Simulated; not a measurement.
# Run report: ZrTiO$_{4}$, single-point calculation

- system: ZrTiO$_{4}$ (I4₁md, 12 atoms in the cell)
- method: DFT r2SCAN, scalar-relativistic, plane waves, PAW, no spin polarisation

The structure derives from a Materials Project entry. It belongs to a series of runs on one base structure; here: band edges sought over the zone. Figures and captions count atoms from 1; the log counts them from 0 in places.

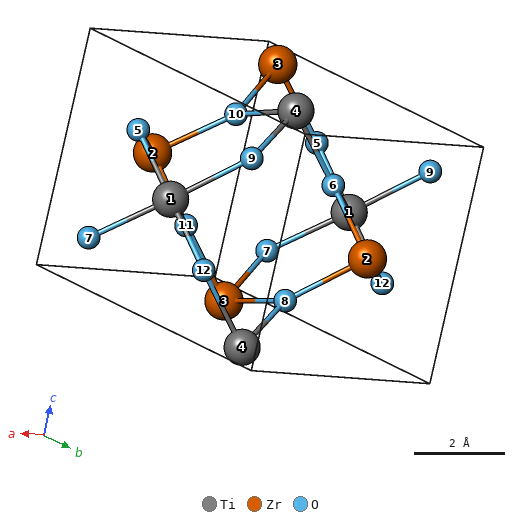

*The input geometry (ball-and-stick view of the cell of the calculation, seen at an oblique angle; atoms are numbered from 1 in the order of the input). An atom can appear more than once, as a periodic image.*

Results in brief

```json
{"quantity": "outcome", "value": "converged"}
{"quantity": "space group (tolerance 0.01 Å)", "value": "I4₁md (109)"}
{"quantity": "electrons treated", "value": "96"}
{"quantity": "free energy", "value": "−17968.3594 eV"}
{"quantity": "Fermi energy", "value": "10.134 eV"}
{"quantity": "gap on the k-point mesh", "value": "2.75 eV"}
{"quantity": "gap on the band path", "value": "2.75 eV"}
{"quantity": "pressure", "value": "0.00 GPa"}
{"quantity": "largest force (length of the vector)", "value": "0.006 eV/Å"}
{"quantity": "hardware", "value": "2 threads of Arm Neoverse V2, 24 GiB of memory available, shared host"}
{"quantity": "wall time", "value": "63 s (CPU time 2.1 min)"}
{"quantity": "peak memory", "value": "0.83 GiB"}
```

Input file
```yaml
crystal:
  lattice:
    - [4.7345169579, 0.0, -3.1094045393]
    - [-4.7345169579, 0.0, -3.1094045393]
    - [0.0, 4.7345169579, 3.1094045393]
  atoms:
    - { symbol: Ti, position: [-0.0013445725, 0.4986554275, 0.5] }
    - { symbol: Zr, position: [0.4989935543, -0.0010064457, 0.5] }
    - { symbol: Zr, position: [0.2489935543, 0.2489935543, 0.0] }
    - { symbol: Ti, position: [0.7486554275, 0.7486554275, 0.0] }
    - { symbol: O, position: [0.9575622245, 0.2660287265, 0.6915334981] }
    - { symbol: O, position: [0.431517963, 0.7351467826, 0.6963711804] }
    - { symbol: O, position: [-0.0148532174, 0.181517963, 0.1963711804] }
    - { symbol: O, position: [0.5160287265, 0.7075622245, 0.1915334981] }
    - { symbol: O, position: [-0.0148532174, 0.7887756022, 0.8036288196] }
    - { symbol: O, position: [0.5160287265, 0.3244952284, 0.8084665019] }
    - { symbol: O, position: [0.5744952284, 0.2660287265, 0.3084665019] }
    - { symbol: O, position: [0.0387756022, 0.7351467826, 0.3036288196] }
basis:
  ecutwfc: 500
kpoints:
  mp_grid: { grid: [6, 6, 6] }
  band_path: { path: [VBM, CBM], npoints: 2 }
hamiltonian:
  xc: r2scan
scf:
  occupations: { method: gaussian, width: 0.02 }
output:
  forces: true
  stress: true
  eigenvalues: true
checkpoint:
  read: start.run
  write: ck
  compress: false
  write_wavefunctions: false
  write_every: 100000
```

Run as:
```bash
dft run input.yaml --threads 2 --pin off --max-ram 5120MiB --backend cpu --events-out ev --progress --plain --runs-dir out
```

The program's output
```
Engine: dft, aarch64-unknown-linux-gnu
Pseudopotentials: kind: paw
Pseudopotential: Ti, paw, valence charge 12, recommended cutoff 500 eV (meta_gga), Ti.paw
Pseudopotential: Zr, paw, valence charge 12, recommended cutoff 500 eV (meta_gga), Zr.paw
Pseudopotential: O, paw, valence charge 6, recommended cutoff 500 eV (meta_gga), O.paw
Functional definition: r2SCAN
  parameter k0 = 0.174
  parameter k1 = 0.065
  parameter a1 = 4.9479
  exchange = r2scan_x(k0 = k0, k1 = k1, a1 = a1)
  correlation = r2scan_c
Crystal: 12 atoms, lattice volume = 139.399 Å³
Basis set: ecut = 500 eV, 3579 PW (Γ), exchange–correlation on 180×180×180 points (64 copies of the dense FFT grid, shifted against one another)
Bands: 60, of which v1, the nominal top of the filled ones, is band 48 counted from 1 (47 counted from 0)
Symmetry: 8 space group operations
Space group: I41md (ITA 109), of the structure as read, at distance tolerance 5.2e-5 Å
k-points: 30 of 216 (time reversal used)
Non-local potential: Ti, projectors of the file, l = 0: 3, l = 1: 2, l = 2: 3, l = 3: 1
Non-local potential: Zr, projectors of the file, l = 0: 3, l = 1: 2, l = 2: 2, l = 3: 2
Non-local potential: O, projectors of the file, l = 0: 2, l = 1: 2, l = 2: 1
PAW form: soft (Blöchl's): semilocal exchange-correlation on the pseudo side does not see the compensation charge
PAW frozen core: Ti, regenerated for the run's functional (the file was generated under x = pbe(κ = 0.804, μ = 0.2195149727645171), c = pbe(β = 0.06672455060314922))
PAW frozen core: Zr, regenerated for the run's functional (the file was generated under x = pbe(κ = 0.804, μ = 0.2195149727645171), c = pbe(β = 0.06672455060314922))
PAW frozen core: O, regenerated for the run's functional (the file was generated under x = pbe(κ = 0.804, μ = 0.2195149727645171), c = pbe(β = 0.06672455060314922))
PAW one-centre angular grid: Ti, 590 points (default); XC on 160 Gauss nodes
PAW one-centre angular grid: Zr, 590 points (default); XC on 160 Gauss nodes
PAW one-centre angular grid: O, 302 points (default); XC on 160 Gauss nodes
Initial density: read from a saved state, or passed on in memory by an earlier SCF of this step, an earlier step, the calling program or the single point that the run made first
Initial wavefunctions: pseudopotential atomic-orbital guess
Functional: x = r2scan, c = r2scan; τ floored in thin density (d = 2e-4 eV/Å³)
iter 1 solved again at ethr=1.66e-8 eV; its pass at ethr=3.10e-3 eV (dr2=1.59e-5 eV) is discarded
SCF iter   1: F=—  HF=-17968.359366 eV  |F-HF|=—  |Δ(HF+E_count)|=         —  Δρ=1.17e-6  dr2=1.20e-9  dr2_τ=3.07e-10  ethr=1.66e-8  ⟨swp⟩=3.8  Hψ=12121  notcnv=0
preconditioner: auto → Resta (q_TF=auto, 2.564 Å⁻¹)  ε∞=4.9  [insulator: Δε(μ)=2.750 eV  Ē_g=13.924 eV  σ=0.020 eV  W_gap=1.00  n_scr=42 (ndim 8)  ℏωp=27.4 eV  f_vac=0.021  D(μ)=0.00/eV (n_scr^D=0)  ε∞_Penn≈4.9]
SCF iter   2: F=-17968.359366 eV  HF=-17968.359366 eV  |F-HF|=1.35e-10  |Δ(HF+E_count)|=   1.97e-9  Δρ=4.94e-7  dr2=2.24e-10  dr2_τ=1.32e-10  ethr=1.25e-12  ⟨swp⟩=7.6  Hψ=6823  notcnv=0
SCF 1 converged in 2 iterations: F = -17968.359366 eV  dr2 = 2.24e-10
  greatest PAW one-centre occupation: 1.000 electrons in one spin orbital (limit 2), on the Ti atom at site 3 (counted from 0), in its partial waves of l = 0
NSCF: frozen V_eff on 30 k-points
NSCF: frozen V_eff on 30 k-points
NSCF: frozen V_eff on 30 k-points
NSCF: frozen V_eff on 30 k-points
NSCF: frozen V_eff on 8 k-points
NSCF: frozen V_eff on 7 k-points
NSCF: frozen V_eff on 7 k-points
NSCF: frozen V_eff on 5 k-points
NSCF: frozen V_eff on 7 k-points
NSCF: frozen V_eff on 3 k-points
SCF converged after 2 iterations
Free energy (F): -17968.359366 eV
Harris-Foulkes:  -17968.359366 eV  (|F-HF|=1.35e-10)
Internal energy: -17968.359366 eV  (E = F + TS)
E sigma→0 (E₀):  -17968.359366 eV
Fermi energy:    10.134201 eV
--- Per-component energies (eV) ---
  E_band       = -730.255505
  E_kinetic    = 2626.276092
  E_local      = -5918.789000  (includes V_loc(G=0)·N_el)
  E_nonlocal   = 530.176235
  E_hartree    = 2140.453078
  E_xc         = -1092.356892
  E_vxc        = -1544.354774  (∫ρ·V_xc dr)
  E_paw        = -9325.857723  (= ΣΔE_a)
  E_vpaw       = -802.485543  (= ΣTr[D̂ρ^β])
  E_aug_tail   = 0.008419  (compensation charges beyond the density's cutoff)
  E_vtau       = 98.006374  (kinetic-family band-sum trace: ∫τ·v_τ [+ j·A + Jᵃ·Aᵃ] dr)
  E_ewald      = -6927.177650
  E_core_change = -1.091925  (= ΣΔE_core)
  E_smearing   = -0.000000  (= −TS)
  E_closure    = -0.000000  (closes the sum)
  Σ components = -17968.359366   (vs F -17968.359366, Δ=0.00e0)
--- Forces (eV/Å), atoms counted from 1 ---
  atom   1  Ti     0.00000000    -0.00000000     0.00081863
  atom   2  Zr    -0.00000000     0.00000000     0.00147598
  atom   3  Zr     0.00000000     0.00000000     0.00147598
  atom   4  Ti    -0.00000000     0.00000000     0.00081863
  atom   5  O      0.00056533     0.00056533     0.00473136
  atom   6  O     -0.00003151    -0.00003151    -0.00589321
  atom   7  O      0.00003151    -0.00003151    -0.00589321
  atom   8  O     -0.00056533     0.00056533     0.00473136
  atom   9  O     -0.00003151     0.00003151    -0.00589321
  atom  10  O      0.00056533    -0.00056533     0.00473136
  atom  11  O     -0.00056533    -0.00056533     0.00473136
  atom  12  O      0.00003151     0.00003151    -0.00589321
  max |Σ_I F_I| component: 5.82e-5 eV/Å
--- Stress (GPa, compression-positive) ---
        0.000121      -0.000000       0.000000
       -0.000000       0.000121      -0.000000
        0.000000      -0.000000      -0.005653
  P = ⅓ Tr σ = -0.0018 GPa (-0.018 kbar)
--- Band table (eV; the first three rows and the last of 30) ---
  k-point 0: bands = ["-50.2594", "-50.2540", "-40.4130", "-40.3871", "-25.5147", "-25.5010", "-25.4231", "-25.4231", "-25.3594", "-25.3594", "-18.0797", "-18.0797", "-18.0272", "-17.9957", "-17.7819", "-17.7819", "-9.9059", "-9.1869", "-8.8378", "-8.8378", "-8.3641", "-8.3474", "-8.0369", "-8.0369", "3.3945", "3.5465", "4.1895", "4.5113", "4.5113", "4.7218", "4.7628", "5.0058", "5.0058", "5.3178", "5.4246", "6.2523", "6.2523", "6.7866", "6.7866", "7.1334", "7.5331", "7.6244", "8.0349", "8.1272", "8.1272", "8.2617", "8.2617", "8.7592", "11.6744", "11.7159", "11.8799", "12.0684", "12.0684", "12.2246", "13.5811", "13.7235", "13.7310", "13.9190", "14.1149", "14.1149"]
  k-point 1: bands = ["-50.2591", "-50.2543", "-40.4112", "-40.3889", "-25.5151", "-25.5038", "-25.4192", "-25.4179", "-25.3627", "-25.3620", "-18.1006", "-18.0953", "-18.0049", "-17.9634", "-17.7964", "-17.7870", "-9.8025", "-9.2022", "-8.9472", "-8.8685", "-8.2894", "-8.2884", "-8.1253", "-8.0522", "3.5825", "3.6866", "4.2897", "4.3165", "4.3589", "4.8776", "4.9004", "5.0575", "5.0887", "5.4754", "5.4997", "6.2206", "6.2434", "6.6752", "6.7187", "7.1398", "7.4436", "7.5458", "7.8496", "7.9022", "8.0242", "8.0305", "8.0644", "8.6550", "11.6669", "11.8092", "11.8470", "12.0411", "12.1950", "12.4140", "13.5691", "13.6343", "13.6870", "14.0552", "14.3239", "14.3958"]
  k-point 2: bands = ["-50.2581", "-50.2553", "-40.4065", "-40.3936", "-25.5154", "-25.5095", "-25.4094", "-25.4066", "-25.3710", "-25.3691", "-18.1235", "-18.1169", "-17.9625", "-17.9157", "-17.8290", "-17.8038", "-9.5234", "-9.2423", "-9.1161", "-8.9080", "-8.3990", "-8.3221", "-8.0877", "-8.0210", "3.9705", "4.0062", "4.1148", "4.2118", "4.7978", "4.8707", "4.8880", "5.2392", "5.3193", "5.7716", "5.7870", "6.0473", "6.1709", "6.5488", "6.5916", "6.8530", "7.1430", "7.2344", "7.3032", "7.6105", "7.8219", "7.8248", "7.9084", "8.3806", "11.5627", "11.6157", "12.0497", "12.2122", "12.4621", "12.6186", "13.5667", "13.5742", "13.8236", "14.3049", "14.4817", "14.7181"]
  k-point 29: bands = ["-50.2567", "-50.2567", "-40.4000", "-40.4000", "-25.5080", "-25.5080", "-25.4269", "-25.4269", "-25.3561", "-25.3561", "-18.0981", "-18.0981", "-18.0138", "-18.0138", "-17.7653", "-17.7653", "-9.4756", "-9.4756", "-8.7770", "-8.7770", "-8.4330", "-8.4330", "-8.1099", "-8.1099", "3.4630", "3.4630", "4.6074", "4.6074", "4.9200", "4.9200", "5.3803", "5.3803", "5.4833", "5.4833", "6.0284", "6.0284", "6.4626", "6.4626", "6.5963", "6.5963", "6.9268", "6.9268", "7.4684", "7.4684", "7.6239", "7.6239", "7.9506", "7.9506", "11.6925", "11.6925", "12.2068", "12.2068", "12.4319", "12.4319", "13.3455", "13.3455", "14.2996", "14.2996", "14.6396", "14.6396"]
```

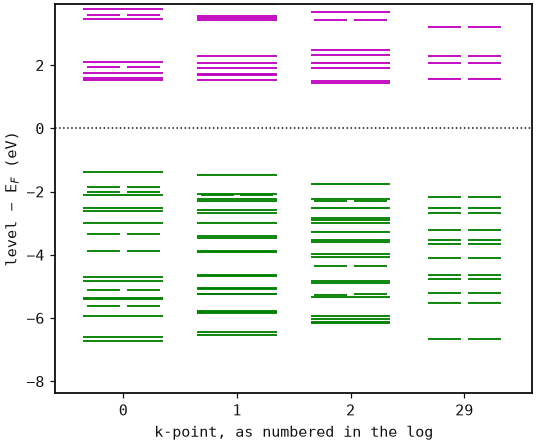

*Kohn–Sham levels near the Fermi level (dotted) at the few k-points that the log prints; levels within 0.02 eV of each other stand side by side.*

Among these points the highest filled and lowest empty levels are 2.80 eV apart; the gap on the full mesh, 2.75 eV, has an edge at a point that isn't printed.
